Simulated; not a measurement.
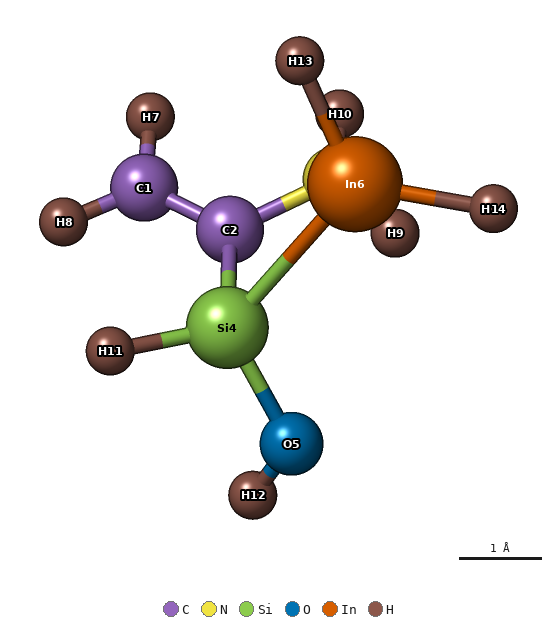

The input geometry (ball-and-stick view, seen at a tilt; atoms are numbered from 1 in the order of the input). Sticks mark near contacts.

## C2H8InNOSi: molecular dynamics (part 1 of 2)

System: C2H8InNOSi.
Method: RKS BLYP/def2-SVP.

The geometry comes from this level: PBE0-D4/def2-TZVP. Figures and captions count atoms from 1; the log counts them from 0 in places.

## The program's output
```
Functional definition: BLYP
  name "BLYP"
  cite "Becke, Phys. Rev. A 38, 3098 (1988) doi:10.1103/PhysRevA.38.3098"
  cite "Lee, Yang & Parr, Phys. Rev. B 37, 785 (1988) doi:10.1103/PhysRevB.37.785"
  parameter beta = 0.0042
  parameter a = 0.04918
  parameter b = 0.132
  parameter c = 0.2533
  parameter d = 0.349
  exchange = b88_x(beta = beta)
  correlation = lyp_c(a = a, b = b, c = c, d = d)
1607 factors; their error is unknown
mean field evaluation 1: about -18766.2548 eV, gradient 8.5e1 eV
mean field evaluation 2: about -18685.8025 eV, gradient 1.9e2 eV
mean field evaluation 4: about -18781.2527 eV, gradient 2.0e1 eV
mean field evaluation 8: about -18782.3027 eV, gradient 2.5e-1 eV
mean field evaluation 16: about -18782.2176 eV, gradient 2.6e-3 eV
mean field -18782.21761007 eV, -690.2337661257 hartree, gradient 4.3e-5 eV, S^2 0.000000; 0 other end points of the search recorded, 0 dependent functions left out
the calculation of the forces begins
reference -18782.21804680 eV, -690.2337821751 hartree; 35, 35 occupied and 105, 105 virtual orbitals, 1607 factors
md step     0: t =     0.00 fs  T =   500.0 K  F+E_penalty+E_count = -18782.21761007 eV  E_kin = 0.775560 eV  conserved = -18781.44205008 eV  (31 SCF iters)
these checks for a lower state are left out or cut short: starts, cluster_reference, orbital_swaps, neighbouring_geometries, increment
1607 factors; their error is unknown
mean field -18782.19721143 eV, -690.2330164895 hartree, gradient 7.1e-6 eV, S^2 0.000000; 0 other end points of the search recorded, 0 dependent functions left out
[... from here on the field's lines of each further geometry are left out, up to the last ...]
md step     1: t =     1.00 fs  T =   487.5 K  F+E_penalty+E_count = -18782.19721143 eV  E_kin = 0.756142 eV  conserved = -18781.44106915 eV  (33 SCF iters)
md step     2: t =     2.00 fs  T =   450.7 K  F+E_penalty+E_count = -18782.13970017 eV  E_kin = 0.699161 eV  conserved = -18781.44053873 eV  (32 SCF iters)
md step     3: t =     3.00 fs  T =   397.1 K  F+E_penalty+E_count = -18782.05514227 eV  E_kin = 0.615899 eV  conserved = -18781.43924313 eV  (33 SCF iters)
md step     4: t =     4.00 fs  T =   340.5 K  F+E_penalty+E_count = -18781.96480591 eV  E_kin = 0.528085 eV  conserved = -18781.43672049 eV  (33 SCF iters)
md step     5: t =     5.00 fs  T =   303.7 K  F+E_penalty+E_count = -18781.90630955 eV  E_kin = 0.471148 eV  conserved = -18781.43516174 eV  (34 SCF iters)
md step     6: t =     6.00 fs  T =   300.6 K  F+E_penalty+E_count = -18781.90253004 eV  E_kin = 0.466293 eV  conserved = -18781.43623657 eV  (34 SCF iters)
md step     7: t =     7.00 fs  T =   321.0 K  F+E_penalty+E_count = -18781.93687246 eV  E_kin = 0.497857 eV  conserved = -18781.43901572 eV  (33 SCF iters)
md step     8: t =     8.00 fs  T =   339.5 K  F+E_penalty+E_count = -18781.96750651 eV  E_kin = 0.526658 eV  conserved = -18781.44084843 eV  (33 SCF iters)
md step     9: t =     9.00 fs  T =   339.4 K  F+E_penalty+E_count = -18781.96688828 eV  E_kin = 0.526426 eV  conserved = -18781.44046250 eV  (33 SCF iters)
md step    10: t =    10.00 fs  T =   322.9 K  F+E_penalty+E_count = -18781.94029203 eV  E_kin = 0.500870 eV  conserved = -18781.43942224 eV  (34 SCF iters)
md step    11: t =    11.00 fs  T =   300.0 K  F+E_penalty+E_count = -18781.90427952 eV  E_kin = 0.465313 eV  conserved = -18781.43896613 eV  (34 SCF iters)
md step    12: t =    12.00 fs  T =   276.7 K  F+E_penalty+E_count = -18781.86767032 eV  E_kin = 0.429122 eV  conserved = -18781.43854849 eV  (34 SCF iters)
md step    13: t =    13.00 fs  T =   257.6 K  F+E_penalty+E_count = -18781.83742828 eV  E_kin = 0.399557 eV  conserved = -18781.43787087 eV  (34 SCF iters)
md step    14: t =    14.00 fs  T =   248.9 K  F+E_penalty+E_count = -18781.82354054 eV  E_kin = 0.386050 eV  conserved = -18781.43749044 eV  (34 SCF iters)
md step    15: t =    15.00 fs  T =   253.9 K  F+E_penalty+E_count = -18781.83160996 eV  E_kin = 0.393816 eV  conserved = -18781.43779418 eV  (34 SCF iters)
md step    16: t =    16.00 fs  T =   269.2 K  F+E_penalty+E_count = -18781.85624092 eV  E_kin = 0.417593 eV  conserved = -18781.43864764 eV  (34 SCF iters)
md step    17: t =    17.00 fs  T =   286.1 K  F+E_penalty+E_count = -18781.88312809 eV  E_kin = 0.443721 eV  conserved = -18781.43940749 eV  (33 SCF iters)
md step    18: t =    18.00 fs  T =   296.8 K  F+E_penalty+E_count = -18781.89971169 eV  E_kin = 0.460319 eV  conserved = -18781.43939285 eV  (34 SCF iters)
md step    19: t =    19.00 fs  T =   300.9 K  F+E_penalty+E_count = -18781.90546976 eV  E_kin = 0.466716 eV  conserved = -18781.43875399 eV  (32 SCF iters)
the calculation of the forces begins
reference -18781.90995169 eV, -690.2224598887 hartree; 35, 35 occupied and 105, 105 virtual orbitals, 1607 factors
1607 factors; their error is unknown
mean field evaluation 192: about -18781.9331 eV, gradient 4.7e0 eV
mean field -18781.90951523 eV, -690.2224438491 hartree, gradient 2.2e-5 eV, S^2 0.000000; 1 other end points of the search recorded, 0 dependent functions left out
the calculation of the forces begins
reference -18781.90995169 eV, -690.2224598887 hartree; 35, 35 occupied and 105, 105 virtual orbitals, 1607 factors
md step    20: t =    20.00 fs  T =   303.7 K  F+E_penalty+E_count = -18781.90951523 eV  E_kin = 0.471150 eV  conserved = -18781.43836484 eV  (34 SCF iters)
```

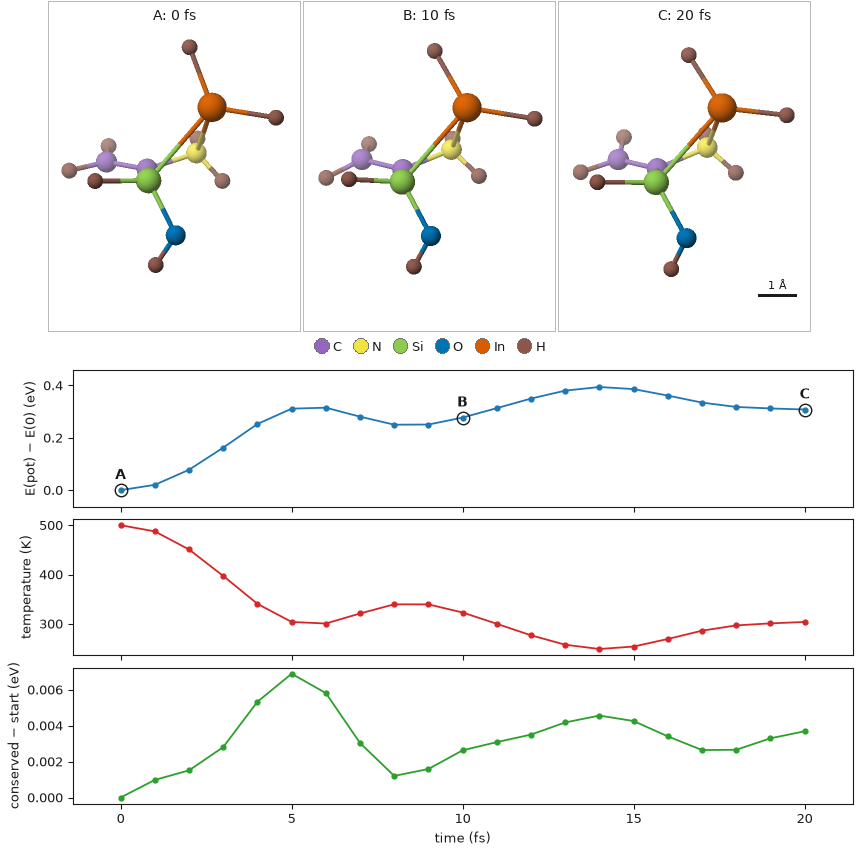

Frames of the molecular dynamics (ball-and-stick, seen at a tilt) above the curves, on which the letters mark them. The trajectory kept here has 21 frames over 20 fs. The temperature starts at 500 K, ranges from 249 to 500 K and averages 283 K over the second half. The potential energy ends 0.308 eV above its first value. The conserved quantity stays within 0.0069 eV. After an unweighted best fit of the last frame on the first, the root-mean-square displacement is 0.20 Å, and H13 has moved furthest (0.37 Å).

```
Total energy: -18781.90995169 eV, -690.2224598887 hartree
Atom 0 at    -1.948179     0.499198     0.531630 Å, force    -0.053135     0.678747     0.449147 eV/Å
Atom 1 at    -0.740519     0.329736    -0.015624 Å, force     1.189164    -0.055672    -0.504880 eV/Å
Atom 2 at     0.306158     1.336356     0.314572 Å, force    -0.446438    -1.525488    -0.525799 eV/Å
Atom 3 at     0.117549    -1.370224    -0.613395 Å, force    -0.543484    -0.037238    -0.398897 eV/Å
Atom 4 at     0.656200    -1.331444    -2.269311 Å, force    -0.164369    -0.024849     1.014086 eV/Å
Atom 5 at     1.965254    -0.343077     0.973976 Å, force    -0.203292    -0.183341     0.180091 eV/Å
Atom 6 at    -2.135902     1.363546     1.197540 Å, force    -0.194208     0.041820    -0.104873 eV/Å
Atom 7 at    -2.761857    -0.183195     0.381522 Å, force    -0.638867    -0.741074    -0.050601 eV/Å
Atom 8 at     0.818260     1.666207    -0.500016 Å, force     0.019754     0.245705    -0.542853 eV/Å
Atom 9 at    -0.115353     2.119287     0.786193 Å, force    -0.135083     0.883144     0.581931 eV/Å
Atom 10 at    -0.977885    -2.527463    -0.349041 Å, force     0.895194     0.968202    -0.316272 eV/Å
Atom 11 at    -0.039792    -1.250847    -2.941527 Å, force    -0.269784    -0.041635    -0.170722 eV/Å
Atom 12 at     1.319231    -0.392561     2.573565 Å, force     0.154917    -0.173553     0.494463 eV/Å
Atom 13 at     3.327069     0.571051     0.446288 Å, force     0.389632    -0.034766    -0.104823 eV/Å
Dipole moment:    -0.407876     0.440698    -0.239804 e Å
```

## Trajectory as extended XYZ (Å, eV, eV/Å), 21 frames, from step=0 to step=20
```
14
Properties=species:S:1:pos:R:3:forces:R:3 step=0 time_fs=0.0 energy=-18782.21761 temperature=500.0
C    -1.9781    0.4170    0.4601   -0.6679   0.0472   0.2186
C    -0.7495    0.3190   -0.0405    0.4335  -0.1659  -0.3578
N     0.2357    1.3406    0.1635    0.2530  -0.1353   0.2645
Si    0.1393   -1.2714   -0.5699   -0.1992  -0.4146   0.6371
O     0.5855   -1.2267   -2.1714    0.9298   0.1487  -0.5723
In    1.9793   -0.3676    0.9819    0.2313  -0.1469   0.0584
H    -2.3313    1.3060    0.9799   -0.2144   0.4701   0.2876
H    -2.6683   -0.4141    0.3879   -0.4157  -0.4351  -0.0248
H     0.6757    1.6273   -0.7041    0.3321   0.2399  -0.5537
H    -0.1150    2.1613    0.6455   -0.1877   0.6146   0.3167
H    -0.8118   -2.4013   -0.3525   -0.1829  -0.2294   0.0720
H    -0.1106   -1.3818   -2.8131   -0.5589  -0.1333  -0.5647
H     1.7096   -0.4170    2.6879   -0.0426   0.0028   0.3314
H     3.4394    0.3086    0.3449    0.2896   0.1373  -0.1131
14
Properties=species:S:1:pos:R:3:forces:R:3 step=1 time_fs=1.0 energy=-18782.19721 temperature=487.5
C    -1.9765    0.4205    0.4705   -0.4133  -0.4536  -0.3030
C    -0.7397    0.3161   -0.0446   -0.4772  -0.0349   0.0366
N     0.2358    1.3388    0.1746    0.6471  -0.2543  -0.1018
Si    0.1392   -1.2747   -0.5750   -0.5207  -0.8566   0.9129
O     0.5876   -1.2316   -2.1703    0.9879   0.1246  -0.6601
In    1.9787   -0.3663    0.9810   -0.0829  -0.2612   0.3065
H    -2.3147    1.3208    0.9775   -0.2412   0.4668   0.3477
H    -2.7022   -0.3987    0.3578    0.0195   0.0025   0.0977
H     0.6799    1.6332   -0.6907    0.3470   0.1260  -0.5258
H    -0.1028    2.1690    0.6325   -0.4246   0.8014   0.5819
H    -0.8391   -2.4277   -0.3369    0.1927   0.2272  -0.0559
H    -0.1058   -1.3729   -2.8159   -0.6086  -0.1334  -0.6260
H     1.6679   -0.4096    2.6914   -0.0031  -0.0107   0.2091
H     3.4044    0.3209    0.3534    0.5775   0.2561  -0.2197
14
Properties=species:S:1:pos:R:3:forces:R:3 step=2 time_fs=2.0 energy=-18782.13970 temperature=450.7
C    -1.9751    0.4236    0.4807   -0.2970  -0.7378  -0.7247
C    -0.7303    0.3131   -0.0486   -1.3079   0.1211   0.4091
N     0.2364    1.3369    0.1856    0.9652   0.0654  -0.4246
Si    0.1390   -1.2784   -0.5799   -0.7631  -1.1974   1.1481
O     0.5903   -1.2365   -2.1696    0.7203   0.0405  -1.0450
In    1.9781   -0.3651    0.9802   -0.3603  -0.3602   0.5564
H    -2.3005    1.3401    0.9784   -0.1983   0.2761   0.2949
H    -2.7359   -0.3832    0.3285    0.4608   0.4040   0.2519
H     0.6874    1.6403   -0.6822    0.2423  -0.0447  -0.2851
H    -0.0947    2.1844    0.6252   -0.4833   0.5877   0.5928
H    -0.8646   -2.4518   -0.3218    0.4860   0.5796  -0.1667
H    -0.1069   -1.3652   -2.8248   -0.3293  -0.0698  -0.3666
H     1.6262   -0.4023    2.6968    0.0485  -0.0240   0.0650
H     3.3750    0.3356    0.3598    0.8162   0.3595  -0.3054
14
Properties=species:S:1:pos:R:3:forces:R:3 step=3 time_fs=3.0 energy=-18782.05514 temperature=397.1
C    -1.9740    0.4261    0.4903   -0.2064  -0.7286  -1.0246
C    -0.7220    0.3103   -0.0523   -1.9942   0.2908   0.7364
N     0.2376    1.3349    0.1963    1.1513   0.6955  -0.6324
Si    0.1385   -1.2825   -0.5843   -0.9152  -1.4174   1.3268
O     0.5934   -1.2413   -2.1696    0.3052  -0.0542  -1.5471
In    1.9775   -0.3639    0.9794   -0.5532  -0.4190   0.7669
H    -2.2881    1.3621    0.9821   -0.1102  -0.0456   0.1660
H    -2.7652   -0.3639    0.3017    0.7838   0.6437   0.3996
H     0.6972    1.6470   -0.6766    0.0825  -0.2192   0.0377
H    -0.0912    2.2054    0.6235   -0.3917   0.0477   0.4099
H    -0.8854   -2.4704   -0.3083    0.6847   0.8139  -0.2530
H    -0.1112   -1.3582   -2.8372    0.0960   0.0077   0.0434
H     1.5850   -0.3952    2.7029    0.1092  -0.0366  -0.0804
H     3.3533    0.3537    0.3632    0.9581   0.4214  -0.3492
14
Properties=species:S:1:pos:R:3:forces:R:3 step=4 time_fs=4.0 energy=-18781.96481 temperature=340.5
C    -1.9731    0.4280    0.4991   -0.0583  -0.4864  -1.2161
C    -0.7152    0.3076   -0.0553   -2.4937   0.4610   1.0054
N     0.2396    1.3335    0.2066    1.2091   1.3232  -0.7336
Si    0.1377   -1.2870   -0.5883   -0.9809  -1.5156   1.4385
O     0.5968   -1.2461   -2.1704   -0.0413  -0.1188  -1.9371
In    1.9768   -0.3627    0.9787   -0.6290  -0.4183   0.9072
H    -2.2768    1.3836    0.9874   -0.0149  -0.3900   0.0220
H    -2.7870   -0.3385    0.2787    0.9272   0.6822   0.5059
H     0.7079    1.6515   -0.6705   -0.0585  -0.3470   0.3050
H    -0.0914    2.2269    0.6257   -0.2445  -0.5573   0.1782
H    -0.8997   -2.4812   -0.2973    0.7944   0.9370  -0.3135
H    -0.1145   -1.3512   -2.8492    0.4437   0.0573   0.3856
H     1.5448   -0.3884    2.7082    0.1747  -0.0480  -0.2100
H     3.3409    0.3759    0.3633    0.9721   0.4206  -0.3374
14
Properties=species:S:1:pos:R:3:forces:R:3 step=5 time_fs=5.0 energy=-18781.90631 temperature=303.7
C    -1.9722    0.4296    0.5069    0.1961  -0.1095  -1.3197
C    -0.7105    0.3054   -0.0576   -2.7842   0.6174   1.2095
N     0.2424    1.3330    0.2164    1.1541   1.6911  -0.7526
Si    0.1366   -1.2921   -0.5918   -0.9656  -1.4939   1.4781
O     0.6000   -1.2511   -2.1725   -0.1937  -0.1410  -2.0732
In    1.9760   -0.3615    0.9781   -0.5853  -0.3533   0.9657
H    -2.2657    1.4013    0.9930    0.0569  -0.6564  -0.0850
H    -2.7999   -0.3065    0.2605    0.8674   0.5242   0.5457
H     0.7179    1.6528   -0.6616   -0.1297  -0.3986   0.4296
H    -0.0940    2.2431    0.6297   -0.1193  -0.9977   0.0076
H    -0.9063   -2.4830   -0.2892    0.8220   0.9581  -0.3483
H    -0.1136   -1.3436   -2.8575    0.5819   0.0660   0.5250
H     1.5063   -0.3821    2.7115    0.2402  -0.0576  -0.3120
H     3.3377    0.4021    0.3602    0.8592   0.3510  -0.2704
14
Properties=species:S:1:pos:R:3:forces:R:3 step=6 time_fs=6.0 energy=-18781.90253 temperature=300.6
C    -1.9711    0.4310    0.5136    0.5721   0.3177  -1.3475
C    -0.7080    0.3036   -0.0589   -2.8603   0.7452   1.3440
N     0.2460    1.3336    0.2257    0.9995   1.6865  -0.7022
Si    0.1351   -1.2977   -0.5948   -0.8710  -1.3506   1.4437
O     0.6032   -1.2561   -2.1758   -0.1157  -0.1283  -1.9108
In    1.9752   -0.3604    0.9775   -0.4498  -0.2365   0.9502
H    -2.2540    1.4128    0.9977    0.0902  -0.7815  -0.1246
H    -2.8045   -0.2695    0.2476    0.6046   0.1964   0.5047
H     0.7267    1.6502   -0.6485   -0.1092  -0.3658   0.3792
H    -0.0977    2.2497    0.6337   -0.0531  -1.1629  -0.0566
H    -0.9051   -2.4756   -0.2845    0.7685   0.8795  -0.3565
H    -0.1071   -1.3354   -2.8607    0.4721   0.0405   0.4187
H     1.4700   -0.3764    2.7118    0.3010  -0.0652  -0.3794
H     3.3428    0.4317    0.3546    0.6511   0.2250  -0.1630
14
Properties=species:S:1:pos:R:3:forces:R:3 step=7 time_fs=7.0 energy=-18781.93687 temperature=321.0
C    -1.9696    0.4327    0.5193    1.0328   0.7141  -1.3122
C    -0.7077    0.3024   -0.0592   -2.7286   0.8313   1.4040
N     0.2503    1.3354    0.2344    0.7709   1.2986  -0.6014
Si    0.1333   -1.3037   -0.5973   -0.6927  -1.0793   1.3364
O     0.6063   -1.2612   -2.1802    0.1626  -0.0974  -1.4842
In    1.9744   -0.3593    0.9771   -0.2652  -0.0910   0.8791
H    -2.2414    1.4168    1.0012    0.0814  -0.7382  -0.0855
H    -2.8034   -0.2306    0.2395    0.1792  -0.2437   0.3872
H     0.7345    1.6441   -0.6318   -0.0016  -0.2576   0.1679
H    -0.1020    2.2452    0.6372   -0.0600  -1.0246  -0.0069
H    -0.8965   -2.4599   -0.2832    0.6268   0.6952  -0.3345
H    -0.0961   -1.3268   -2.8600    0.1465  -0.0023   0.0970
H     1.4367   -0.3713    2.7084    0.3529  -0.0712  -0.4096
H     3.3541    0.4634    0.3473    0.3951   0.0661  -0.0371
```

The run behind this (14 atoms in its input) took 57 s of wall time on 2 threads of AMD EPYC 7R13. The command was `dft run in.yaml --threads 2 --pin off --events-out ev --progress --plain --max-ram 31744MiB --backend cpu`. The host was shared, so the time is rough. The program was a development build.
